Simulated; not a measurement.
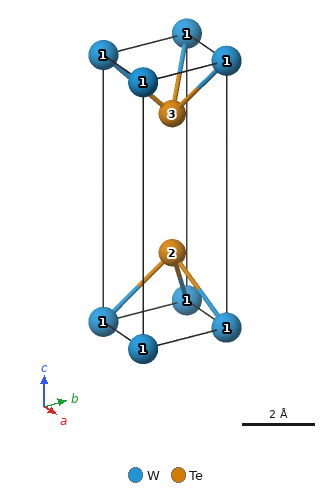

Figure 1. The structure as given in the input (ball-and-stick view of the cell of the calculation, seen slightly off an axis; atoms are numbered from 1 in the order of the input).

Single-point calculation of WTe2

WTe2 (P-6m2, 3 atoms in the cell), computed with DFT PBE+D3(BJ), scalar-relativistic, plane waves, PAW, no spin polarisation.

The structure was made by swapping elements on the sites of another compound; it need not be a known phase. It belongs to a series of runs on one base structure; here: band edges sought over the zone. Figures and captions count atoms from 1; the log counts them from 0 in places.

## The input
```yaml
crystal:
  lattice:
    - [3.4987939449, 0.0, 0.0]
    - [-1.7493969724, 3.0300444389, 0.0]
    - [0.0, 0.0, 7.6307851957]
  atoms:
    - { symbol: W, position: [0.0, 0.0, 0.0] }
    - { symbol: Te, position: [0.3333333333, 0.6666666667, 0.2393922652] }
    - { symbol: Te, position: [0.3333333333, 0.6666666667, 0.7606077348] }
basis:
  ecutwfc: 420
kpoints:
  mp_grid: { grid: [12, 12, 4] }
  band_path: { path: [VBM, CBM], npoints: 2 }
hamiltonian:
  xc: pbe
  dispersion: d3bj
scf:
  occupations: { method: gaussian, width: 0.02 }
output:
  forces: true
  stress: true
  eigenvalues: true
checkpoint:
  read: start.run
  write: ck
  compress: false
  write_wavefunctions: false
  write_every: 100000
```

Hardware: 1 thread of Arm Neoverse V2, 112 GiB of memory available, shared host.

Command:
```bash
dft run input.yaml --threads 1 --pin off --max-ram 2560MiB --backend cpu --events-out ev --progress --plain --runs-dir out
```

## What the program printed
```
Engine: dft, aarch64-unknown-linux-gnu
Pseudopotentials: kind: paw
Pseudopotential: W, paw, valence charge 14, recommended cutoff 420 eV (normal), W.paw
Pseudopotential: Te, paw, valence charge 16, recommended cutoff 420 eV (normal), Te.paw
Functional definition: PBE
  parameter kappa = 0.804
  parameter beta = 0.06672455060314922
  exchange = pbe_x(kappa = kappa, mu = beta*pi^2/3)
  correlation = pbe_c(beta = beta)
Crystal: 3 atoms, lattice volume = 80.898 Å³
Basis set: ecut = 420 eV, 1555 PW (Γ), exchange–correlation on 48×48×108 points (8 copies of the dense FFT grid, shifted against one another)
Bands: 28, of which v1, the nominal top of the filled ones, is band 23 counted from 1 (22 counted from 0)
Symmetry: 12 space group operations
Space group: P-6m2 (ITA 187), of the structure as read, at distance tolerance 4.3e-5 Å
k-points: 57 of 576 (time reversal used)
Non-local potential: W, projectors of the file, l = 0: 3, l = 1: 2, l = 2: 2, l = 3: 1
Non-local potential: Te, projectors of the file, l = 0: 2, l = 1: 2, l = 2: 2, l = 3: 2
PAW form: soft (Blöchl's): semilocal exchange-correlation on the pseudo side does not see the compensation charge
PAW one-centre angular grid: W, 590 points (default); XC on 64 Gauss nodes
PAW one-centre angular grid: Te, 590 points (default); XC on 64 Gauss nodes
Initial density: read from a saved state, or passed on in memory by an earlier SCF of this step, an earlier step, the calling program or the single point that the run made first
Stability of the state it starts from, as read at its close in the unpolarized treatment: not read negative (Ritz values of 1 − χ₀K, real part plus size of imaginary part, from 0.93 to 1.2, by its mixing steps under the symmetry group of the SCF that read it)
Initial wavefunctions: pseudopotential atomic-orbital guess
Functional: x = pbe(κ = 0.804, μ = 0.2195149727645171), c = pbe(β = 0.06672455060314922)
iter 1 solved again at ethr=1.10e-7 eV; its pass at ethr=3.10e-3 eV (dr2=5.06e-5 eV) is discarded
SCF iter   1: F=—  HF=-24346.338691 eV  |F-HF|=—  |Δ(HF+E_count)|=         —  Δρ=3.66e-7  dr2=6.04e-11  ethr=1.10e-7  ⟨swp⟩=3.3  Hψ=12003  notcnv=0
eigensolver tolerance schedule: the retry pair's looser diagonalisation over-reported the residual by 837490.21 of it (diagonalisation noise at an unbounded share of the residual, at the tolerance the schedule requests for it); recorded, not acted on — ethr = c·dr2/N_el stays at c = 1.0e-1
preconditioner: auto → Resta (q_TF=auto, 2.483 Å⁻¹)  ε∞=6.2  [insulator: Δε(μ)=0.970 eV  Ē_g=7.712 eV  σ=0.020 eV  W_gap=1.00  n_scr=24 (ndim 8)  ℏωp=17.5 eV  f_vac=0.107  D(μ)=0.00/eV (n_scr^D=0)  ε∞_Penn≈6.2]
SCF iter   2: F=-24346.338691 eV  HF=-24346.338691 eV  |F-HF|=0.00e0  |Δ(HF+E_count)|=   1.79e-8  Δρ=1.81e-7  dr2=4.68e-11  ethr=1.00e-12  ⟨swp⟩=7.6  Hψ=6907  notcnv=0
SCF 1 converged in 2 iterations: F = -24346.338691 eV  dr2 = 4.68e-11
  greatest PAW one-centre occupation: 0.999 electrons in one spin orbital (limit 2), on the W atom at site 0 (counted from 0), in its partial waves of l = 0
NSCF: frozen V_eff on 28 k-points
NSCF: frozen V_eff on 28 k-points
NSCF: frozen V_eff on 28 k-points
NSCF: frozen V_eff on 25 k-points
NSCF: frozen V_eff on 13 k-points
NSCF: frozen V_eff on 8 k-points
NSCF: frozen V_eff on 16 k-points
NSCF: frozen V_eff on 3 k-points
NSCF: frozen V_eff on 10 k-points
NSCF: frozen V_eff on 5 k-points
NSCF: frozen V_eff on 13 k-points
NSCF: frozen V_eff on 3 k-points
NSCF: frozen V_eff on 13 k-points
NSCF: frozen V_eff on 4 k-points
NSCF: frozen V_eff on 3 k-points
SCF converged after 2 iterations
Free energy (F): -24346.338691 eV
Harris-Foulkes:  -24346.338691 eV  (|F-HF|=0.00e0)
Internal energy: -24346.338691 eV  (E = F + TS)
E sigma→0 (E₀):  -24346.338691 eV
Fermi energy:    12.137055 eV
--- Per-component energies (eV) ---
  E_band       = -658.414971
  E_kinetic    = 813.967156
  E_local      = -4270.930785  (includes V_loc(G=0)·N_el)
  E_nonlocal   = -618.266582
  E_hartree    = 2375.870576
  E_xc         = -516.210379
  E_vxc        = -448.105842  (∫ρ·V_xc dr)
  E_paw        = -17888.449591  (= ΣΔE_a)
  E_vpaw       = -886.819303  (= ΣTr[D̂ρ^β])
  E_aug_tail   = -0.000409  (compensation charges beyond the density's cutoff)
  E_ewald      = -4240.840555
  E_disp       = -1.478121  (pairwise vdW)
  E_smearing   = -0.000000  (= −TS)
  E_closure    = -0.000000  (closes the sum)
  Σ components = -24346.338691   (vs F -24346.338691, Δ=0.00e0)
--- Forces (eV/Å), atoms counted from 1 ---
  atom   1  W      0.00000000     0.00000000     0.00000000
  atom   2  Te     0.00000000    -0.00000000     0.00639295
  atom   3  Te     0.00000000    -0.00000000    -0.00639295
  max |Σ_I F_I| component: 6.01e-17 eV/Å
--- Stress (GPa, compression-positive) ---
        0.046183       0.000000       0.000000
        0.000000       0.046183       0.000000
        0.000000       0.000000       0.033760
  P = ⅓ Tr σ = 0.0420 GPa (0.420 kbar)
--- Band table (eV; the first three rows and the last of 57) ---
  k-point 0: bands = ["-62.2357", "-26.5219", "-26.4647", "-26.4647", "-25.0463", "-25.0463", "-25.0347", "-25.0347", "-24.9855", "-24.9855", "-24.9780", "-24.9719", "-24.9719", "-24.9680", "-1.6468", "-0.3588", "5.4946", "9.8426", "9.8426", "10.3322", "10.5744", "10.7777", "10.7777", "14.8623", "14.8623", "14.9883", "14.9883", "16.2907"]
  k-point 1: bands = ["-62.2357", "-26.5220", "-26.4647", "-26.4647", "-25.0464", "-25.0464", "-25.0347", "-25.0347", "-24.9857", "-24.9857", "-24.9772", "-24.9717", "-24.9717", "-24.9688", "-1.5992", "-0.4497", "5.7821", "9.3203", "9.8478", "9.8478", "10.7695", "10.7695", "11.1647", "14.7828", "14.7828", "15.0785", "15.0785", "16.8662"]
  k-point 2: bands = ["-62.2357", "-26.5220", "-26.4647", "-26.4647", "-25.0464", "-25.0464", "-25.0346", "-25.0346", "-24.9859", "-24.9859", "-24.9762", "-24.9715", "-24.9715", "-24.9699", "-1.5445", "-0.5462", "6.1515", "8.6347", "9.8531", "9.8531", "10.7614", "10.7614", "11.3581", "14.7359", "14.7359", "15.1361", "15.1361", "17.4404"]
  k-point 56: bands = ["-62.2313", "-26.5463", "-26.5435", "-26.5330", "-25.0343", "-25.0330", "-25.0308", "-25.0199", "-24.9923", "-24.9921", "-24.9604", "-24.9564", "-24.9560", "-24.9528", "1.0964", "1.1667", "6.5268", "6.6837", "7.4651", "8.1567", "8.6746", "9.1510", "11.6523", "12.8250", "13.2519", "14.8394", "15.8633", "16.4583"]
```

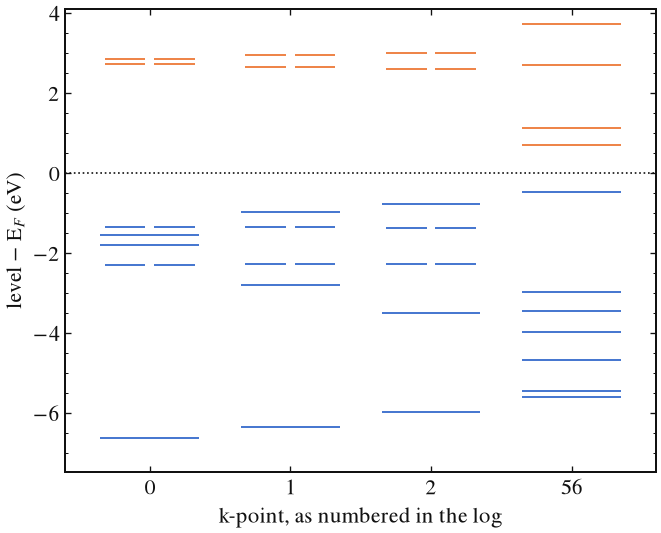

Figure 2. Kohn–Sham levels near the Fermi level (dotted) at the few k-points that the log prints; levels within 0.02 eV of each other stand side by side. Among these points the highest filled and lowest empty levels are 1.17 eV apart; the gap on the full mesh, 0.97 eV, has an edge at a point that isn't printed.

## Results in brief

```csv
quantity,value
outcome,converged
space group (tolerance 0.01 Å),P-6m2 (187)
electrons treated,46
free energy,−24346.3387 eV
Fermi energy,12.137 eV
gap on the k-point mesh,0.97 eV
gap on the band path,0.89 eV
pressure,0.04 GPa
largest force (length of the vector),0.006 eV/Å
wall time,23 s
peak memory,0.36 GiB
```

## Notes

Spin–orbit coupling is left out, which matters for W.
